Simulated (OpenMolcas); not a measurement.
# SiN2H5 (SMILES N[SiH]N): a chain of runs, part 4 of 4

OpenMolcas 26.06. Earlier steps stand in the parts before.

## Step 6: The energy along one coordinate at MC-PDFT[tPBE](3,3)/ANO-RCC-VDZP (DKH2, RICD fitting) (run 5)

The input, step5.input:

```
>>> COPY $CurrDir/step2.RasOrb $Project.RasOrb
>>> ForEach K in (1, 2, 3, 4, 5, 6, 7, 8, 9)

&GATEWAY
 Coord
 $CurrDir/point$K.xyz
 Basis
 ANO-RCC-VDZP
 Group
 NoSym
 RICD

&SEWARD

&RASSCF
 FileOrb
 $Project.RasOrb
 Spin
 2
 Nactel
 3 0 0
 Inactive
 15
 Ras2
 3
 OrbListing
 Nothing

&MCPDFT
 KSDFT
 T:PBE
>>> EndDo
```

On the command line:

```console
$ export MOLCAS_MEM=1860
$ pymolcas step5.input > step5.log
```

Log:

```text
--- Start Module: gateway ---

                                              &GATEWAY

                       available to each process: 1.9 GB of memory, 1 thread

++    Symmetry information:
      ---------------------

                    Character Table for C1

                             E
                    a        1  x, y, xy, Rz, z, xz, Ry, yz, Rx, I
--

++    Basis set information:
      ----------------------

      Basis set label: N.ANO-RCC...3S2P1D.

      Electronic valence basis set:
      ------------------
      Associated Effective Charge   7.000000 au
      Associated Actual Charge      7.000000 au
      Nuclear Model: Point charge

      Shell  nPrim  nBasis  Cartesian Spherical Contaminant
         s      14       3        X
         p       9       2        X
         d       4       1                 X

      Basis set label: SI.ANO-RCC...4S3P1D.

      Electronic valence basis set:
      ------------------
      Associated Effective Charge  14.000000 au
      Associated Actual Charge     14.000000 au
      Nuclear Model: Point charge

      Shell  nPrim  nBasis  Cartesian Spherical Contaminant
         s      17       4        X
         p      12       3        X
         d       5       1                 X

      Basis set label: N.ANO-RCC...3S2P1D.

      Electronic valence basis set:
      ------------------
      Associated Effective Charge   7.000000 au
      Associated Actual Charge      7.000000 au
      Nuclear Model: Point charge

      Shell  nPrim  nBasis  Cartesian Spherical Contaminant
         s      14       3        X
         p       9       2        X
         d       4       1                 X

      Basis set label: H.ANO-RCC...2S1P.

      Electronic valence basis set:
      ------------------
      Associated Effective Charge   1.000000 au
      Associated Actual Charge      1.000000 au
      Nuclear Model: Point charge

      Shell  nPrim  nBasis  Cartesian Spherical Contaminant
         s       8       2        X
         p       4       1        X
--

++    Molecular structure info:
      -------------------------

                    ************************************************
                    **** Cartesian Coordinates / bohr, angstrom ****
                    ************************************************

     Center  Label                x              y              z                     x              y              z
        1      N1              -1.905139       1.321699      -1.211118             -1.008156       0.699413      -0.640896
        2      SI2              1.032818       1.241953       0.144950              0.546544       0.657213       0.076704
        3      N3               1.527549      -1.843025       1.044081              0.808344      -0.975287       0.552504
[... 4 lines of this table left out ...]
        8      H8               2.811429      -2.235899       2.394102              1.487744      -1.183187       1.266904

                    ***************************************
                    *    InterNuclear Distances / bohr    *
                    ***************************************

               1 N1            2 SI2           3 N3            4 H4            5 H5            6 H6
    1 N1       0.000000
    2 SI2      3.236800        0.000000
    3 N3       5.185050        3.251197        0.000000
    4 H4       1.905345        4.547117        5.623391        0.000000
    5 H5       1.898523        4.535031        6.937451        3.167600        0.000000
    6 H6       4.958380        2.558689        4.585023        5.900033        6.051383        0.000000
    7 H7       5.728917        4.518963        1.904716        6.054684        7.395930        6.341479
    8 H8       6.920991        4.507504        1.904010        7.328483        8.648096        5.012067

               7 H7            8 H8
    7 H7       0.000000
    8 H8       3.147743        0.000000

                    *******************************************
                    *    InterNuclear Distances / angstrom    *
                    *******************************************

               1 N1            2 SI2           3 N3            4 H4            5 H5            6 H6
    1 N1       0.000000
    2 SI2      1.712841        0.000000
    3 N3       2.743810        1.720460        0.000000
    4 H4       1.008265        2.406231        2.975770        0.000000
    5 H5       1.004655        2.399835        3.671141        1.676222        0.000000
    6 H6       2.623862        1.354000        2.426290        3.122163        3.202254        0.000000
    7 H7       3.031612        2.391332        1.007932        3.204001        3.913757        3.355766
    8 H8       3.662431        2.385268        1.007558        3.878066        4.576375        2.652272

               7 H7            8 H8
    7 H7       0.000000
    8 H8       1.665714        0.000000

                    **************************************
                    *    Valence Bond Angles / degree    *
                    **************************************
                          Atom centers                 Phi
                      4 H4       1 N1       5 H5       112.76
                      7 H7       3 N3       8 H8       111.47
--

            Nuclear Potential Energy            111.72715267 au

--- Stop Module: gateway /rc=_RC_ALL_IS_WELL_ ---
--- Module gateway spent 1 second ---

--- Start Module: seward ---

                                              &SEWARD

                       available to each process: 1.9 GB of memory, 1 thread

[... 131 lines left out ...]
      Convergence after 15 iterations
[... 12 lines left out ...]
      conf/sym  111     Coeff  Weight
[... 14 lines left out ...]
      RASSCF energy for state  1                   -401.47249855
[... 42 lines left out ...]
      Dipole Moment (debye):
[... 124 lines left out ...]
      Wave function energy weight                0.00
[... 265 lines left out ...]
      Nuclear repulsion energy =  111.02962032
[... 88 lines left out ...]
      printout of CI-coefficients larger than  0.05 for root  1
[... 9 lines left out ...]
      *                                                    Final results                                                     *
[... 19 lines left out ...]
::    RASSCF root number  1 Total energy:   -401.48246507
[... 98 lines left out ...]
      Spin density orbitals for root   1 are written to the SPDORB.1 file
[... 117 lines left out ...]
      Total MCPDFT energy for state   1                                  -402.41133065
[... 281 lines left out ...]
      Convergence after 11 iterations
[... 12 lines left out ...]
      conf/sym  111     Coeff  Weight
[... 14 lines left out ...]
      RASSCF energy for state  1                   -401.47814202
[... 42 lines left out ...]
      Dipole Moment (debye):
[... 124 lines left out ...]
      Wave function energy weight                0.00
[... 265 lines left out ...]
      Nuclear repulsion energy =  109.70044693
[... 88 lines left out ...]
      printout of CI-coefficients larger than  0.05 for root  1
[... 11 lines left out ...]
      *                                                    Final results                                                     *
[... 19 lines left out ...]
::    RASSCF root number  1 Total energy:   -401.46037984
[... 99 lines left out ...]
      Spin density orbitals for root   1 are written to the SPDORB.1 file
[... 117 lines left out ...]
      Total MCPDFT energy for state   1                                  -402.39016751
[... 281 lines left out ...]
      Convergence after 12 iterations
[... 12 lines left out ...]
      conf/sym  111     Coeff  Weight
[... 18 lines left out ...]
      RASSCF energy for state  1                   -401.43327599
[... 42 lines left out ...]
      Dipole Moment (debye):
[... 125 lines left out ...]
      Wave function energy weight                0.00
[... 265 lines left out ...]
      Nuclear repulsion energy =  108.15709489
[... 88 lines left out ...]
      printout of CI-coefficients larger than  0.05 for root  1
[... 11 lines left out ...]
      *                                                    Final results                                                     *
[... 19 lines left out ...]
::    RASSCF root number  1 Total energy:   -401.41071148
[... 98 lines left out ...]
      Spin density orbitals for root   1 are written to the SPDORB.1 file
[... 117 lines left out ...]
      Total MCPDFT energy for state   1                                  -402.34066242
[... 281 lines left out ...]
      Convergence after 16 iterations
[... 12 lines left out ...]
      conf/sym  111     Coeff  Weight
[... 15 lines left out ...]
      RASSCF energy for state  1                   -401.40627805
[... 42 lines left out ...]
      Dipole Moment (debye):
[... 125 lines left out ...]
      Wave function energy weight                0.00
[... 265 lines left out ...]
      Nuclear repulsion energy =  106.76270309
[... 88 lines left out ...]
      printout of CI-coefficients larger than  0.05 for root  1
[... 9 lines left out ...]
      *                                                    Final results                                                     *
[... 19 lines left out ...]
::    RASSCF root number  1 Total energy:   -401.40751302
[... 99 lines left out ...]
      Spin density orbitals for root   1 are written to the SPDORB.1 file
[... 117 lines left out ...]
      Total MCPDFT energy for state   1                                  -402.33275407
[... 283 lines left out ...]
      Convergence after  7 iterations
[... 12 lines left out ...]
      conf/sym  111     Coeff  Weight
[... 14 lines left out ...]
      RASSCF energy for state  1                   -401.40793673
[... 42 lines left out ...]
      Dipole Moment (debye):
[... 35 lines left out ...]
      LoProp Charges per center

                   N1       SI2      N3       H4       H5       H6       H7       H8
      Nuclear      7.0000  14.0000   7.0000   1.0000   1.0000   1.0000   1.0000   1.0000
      Electronic  -7.7447 -13.3958  -7.7527  -0.7811  -0.7697  -1.0005  -0.7825  -0.7731

      Total       -0.7447   0.6042  -0.7527   0.2189   0.2303  -0.0005   0.2175   0.2269
--

      Natural Bond Order analysis for root number:  1

++    Natural Bond Order analysis
      ---------------------------
      Based on LoProp computed density
      -------------------------------------------------------------------------------------
      Atom A       Atom B       Bond Order
        N1           SI2            0.788
      -------------------------------------------------------------------------------------
      NBO located      1.576 electrons involved in    1 bonds.
      NBO located      0.995 non-bonded electrons on atom N1
      NBO located      1.007 non-bonded electrons on atom SI2
      NBO located      0.994 non-bonded electrons on atom SI2
      NBO located      1.000 non-bonded electrons on atom SI2
      NBO located      0.999 non-bonded electrons on atom SI2
      NBO located      0.998 non-bonded electrons on atom SI2
      NBO located      1.003 non-bonded electrons on atom N3
      NBO located      0.970 non-bonded electrons on atom N3
      The remaining    9.229 electrons are to be considered as diffuse
--

--

      Average orbitals are written to the RASORB file
      Natural orbitals for root   1 are written to the RASORB.1 file
      Spin density orbitals for root   1 are written to the SPDORB.1 file

--- Stop Module: rasscf /rc=_RC_ALL_IS_WELL_ ---
--- Module rasscf spent 2 seconds ---

--- Start Module: mcpdft ---

                                              &MCPDFT

                       available to each process: 1.9 GB of memory, 1 thread

 ###############################################################################
 ###    WARNING: Deprecation warning: KSDF should be replaced                ###
 ###    with FUNC keyword                                                    ###
 ###############################################################################

++    Wave function specifications:
      -----------------------------

      Number of closed shell electrons          30
      Number of electrons in active shells       3
      Max number of holes in RAS1 space          0
      Max nr of electrons in RAS3 space          0
      Number of inactive orbitals               15
      Number of active orbitals                  3
      Number of secondary orbitals              53
      Spin quantum number                      0.5
      State symmetry                             1
      Number of CSFs                             8
      Number of RASSCF root(s) available         1
--

++    Orbital specifications:
      -----------------------

      Symmetry species                           1
                                                 a
      Frozen orbitals                            0
      Inactive orbitals                         15
      Active orbitals                            3
      RAS1 orbitals                              0
      RAS2 orbitals                              3
      RAS3 orbitals                              0
      Secondary orbitals                        53
      Deleted orbitals                           0
      Number of basis functions                 71
--

++    MCPDFT specifications:
      ----------------------

      Cholesky decomposition                     On
      Type of calculation                        MC-PDFT
      On-Top Functional                          T:PBE
      Exchange scaling factor                    1.00
      Correlation scaling factor                 1.00
      Wave function energy weight                0.00
--

      Numerical integration parameters
      --------------------------------
      Radial quadrature type:                         MHL
      Size of radial grid:                            75
      Lebedev angular grid:                           29
      Angular grid pruned with the crowding factor:  3.00E+00
                                 and fading factor:  6.00E+00
      Screening threshold for integral computation:   1.00E-11
      Radial quadrature accuracy:                     1.00E-25
      Maximum batch size:                             128
      AO values are stored on disk

++    DFT functional specifications:
      ------------------------------
      Using Libxc version: 6.2.2
      Please cite the following reference:
      S. Lehtola, C. Steigemann, M. J.T. Oliveira, and M. A.L. Marques.,  SoftwareX 7, 1–5 (2018) doi:10.1016/j.softx.2017.11.002

      * Perdew, Burke & Ernzerhof
        - J. P. Perdew, K. Burke, and M. Ernzerhof.,  Phys. Rev. Lett. 77, 3865 (1996) doi:10.1103/PhysRevLett.77.3865
        - J. P. Perdew, K. Burke, and M. Ernzerhof.,  Phys. Rev. Lett. 78, 1396 (1997) doi:10.1103/PhysRevLett.78.1396
      * Perdew, Burke & Ernzerhof
        - J. P. Perdew, K. Burke, and M. Ernzerhof.,  Phys. Rev. Lett. 77, 3865 (1996) doi:10.1103/PhysRevLett.77.3865
        - J. P. Perdew, K. Burke, and M. Ernzerhof.,  Phys. Rev. Lett. 78, 1396 (1997) doi:10.1103/PhysRevLett.78.1396
--
   File JOBOLD not found -- use JOBIPH.
      The MO-coefficients are taken from the file:
      JOBIPH
 Reference MC-SCF energies taken from JOBIPH

++    MC-PDFT RESULTS, STATE 0001
      ---------------------------

      MCSCF reference energy                                             -401.40793673

      Integrated total density:                                                 33.000
      Integrated alpha density before functional transformation:                17.000
      Integrated  beta density before functional transformation:                16.000
      Integrated alpha density  after functional transformation:                17.507
      Integrated  beta density  after functional transformation:                15.493
      Integrated alpha tau     before functional transformation:                 0.000
      Integrated  beta tau     before functional transformation:                 0.000
      Integrated alpha tau      after functional transformation:                 0.000
      Integrated  beta tau      after functional transformation:                 0.000
      NOTE:
      Densities after transformation are intermediate quantities
      and should not be interpreted as real spin densities

      Exchange energy scaling factor                                          1.000000
      Correlation energy scaling factor                                       1.000000

      Integrated alpha exchange energy                                      -17.990189
      Integrated beta  exchange energy                                      -17.332584
      Integrated  correlation   energy                                       -1.109529

      Nuclear Repulsion energy                                            106.02595399
      CASSCF contribution energy                                         -365.90096592
      On-top energy                                                       -36.43230223

      Total MCPDFT energy for state   1                                  -402.33326816
--

::    MCPDFT root number  1 Total energy:   -402.33326816

--- Stop Module: mcpdft /rc=_RC_ALL_IS_WELL_ ---
--- Module mcpdft spent 1 second ---

>>> END FOREACH

.##################.
.# Happy landing! #.
.##################.

    Timing: Wall=71.39 User=63.81 System=6.53
```

It took 72 s on 1 thread of Intel Xeon Platinum 8259CL at 2.50GHz (Skylake/Cascade Lake), shared host; peak memory 0.085 GiB.

The scan, from its lowest point:

```tsv
H6–Si2 (Å)	energy (kJ/mol)
1.354	26.0
1.504	0.0
1.655	10.6
1.880	55.6
2.181	124.6
2.557	185.5
3.008	207.0
3.610	206.3
4.513	205.0
```

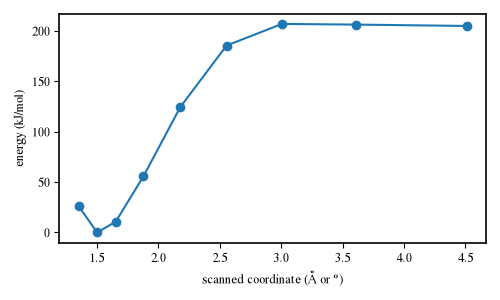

Energy along the scan.

## Step 7: Summary of results

This closing draws on all 4 parts.

| quantity | value |
| --- | --- |
| run 1, ROHF/ANO-RCC-MB: total energy | -401.17523 Eh |
| run 1, ROHF/ANO-RCC-MB: dipole moment | 0.71 D |
| run 2, CASSCF(3,3)/ANO-RCC-VDZP: total energy | -401.48247 Eh |
| run 2, CASSCF(3,3)/ANO-RCC-VDZP: dipole moment (CASSCF density) | 0.67 D |
| run 3, CASPT2(3,3)/ANO-RCC-VDZP: lowest energy of the scan | -401.91983 Eh |
| run 4, SC-NEVPT2(3,3)/ANO-RCC-VDZP: lowest energy of the scan | -401.91328 Eh |
| run 5, MC-PDFT[tPBE](3,3)/ANO-RCC-VDZP: lowest energy of the scan | -402.41133 Eh |

Mulliken charges (run 1, ROHF/ANO-RCC-MB) run from -0.80 on N1 to +0.81 on Si2. Mulliken charges (run 2, CASSCF(3,3)/ANO-RCC-VDZP) run from -0.29 on N3 to +0.69 on Si2.
